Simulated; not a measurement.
# Charge states of Ti_Zr in ZrO₂

Ti on a Zr site (Ti_Zr) in ZrO₂ (Pca2₁), in a supercell of 96 atoms. The energies are r²SCAN results of an electronic-structure code, at geometries from PBEsol. Formation energies are given with chemical potentials of the pure elements. For Zr that is the Zr-rich limit. Other conditions shift all charge states alike, by an amount that depends on the compounds of Ti too. Each straight piece belongs to one charge state, whose charge is the slope; dots mark the transition levels.

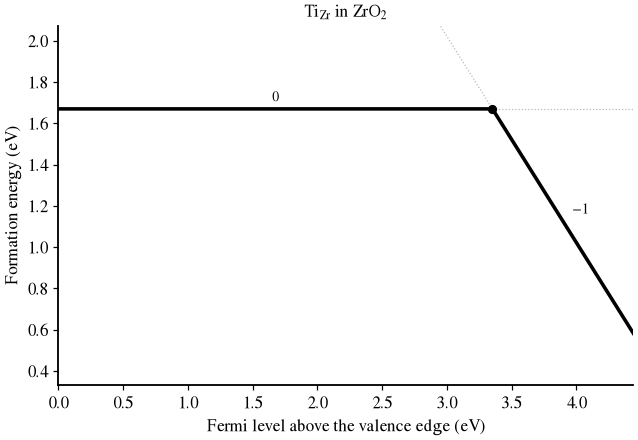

**Which charge state is the lowest with the Fermi level 2.7 eV above the valence edge, and what does the defect cost there?** 0, at 1.67 eV.

**Where is the level ε(0/−1)?** 3.35 eV above the valence edge, which is 1.09 eV below the conduction edge.

**Does it act as a donor or an acceptor when the Fermi level is in the middle of the gap?** Neither: it is neutral there.

Charge states from 0 to −1 were run. Charged states carry corrections for the periodic images and the potential's zero, of up to 0.17 eV. The gap is 4.44 eV in r²SCAN, as a rule still less than the measured one. Ti is taken from the pure element. If one of its compounds is more stable under these conditions, the defect costs more, by the same amount in every charge state. Whether ZrO₂ takes this structure at room conditions isn't tested here.

Values given without a source come from calculations.

Wall times in the study that this comes from, which may hold more runs than are used here, all on 8 threads of Arm Neoverse V2, shared host:

| run | level | formula | atoms | charge | k-mesh | cutoff | wall time |
| --- | --- | --- | --- | --- | --- | --- | --- |
| SCF | r2SCAN, spin-polarised | Zr31TiO64 | 96 | -1 | 1×1×1 | 500 eV | 2.1 min |
| SCF | r2SCAN | Zr31TiO64 | 96 | 0 | 1×1×1 | 500 eV | 51 s |
| SCF | r2SCAN | ZrO2 | 48 | 0 | 2×1×1 | 500 eV | 20 s |
| SCF and bands | r2SCAN | ZrO2 | 12 | 0 | 5×6×6 | 500 eV | 65 s |
| place-levels (post-processing) | r2SCAN | Zr31TiO64 | 96 | 0 | – | – | 0.17 s |

Each time is that of one step. Some steps read the files of earlier runs, which need not all be listed here.
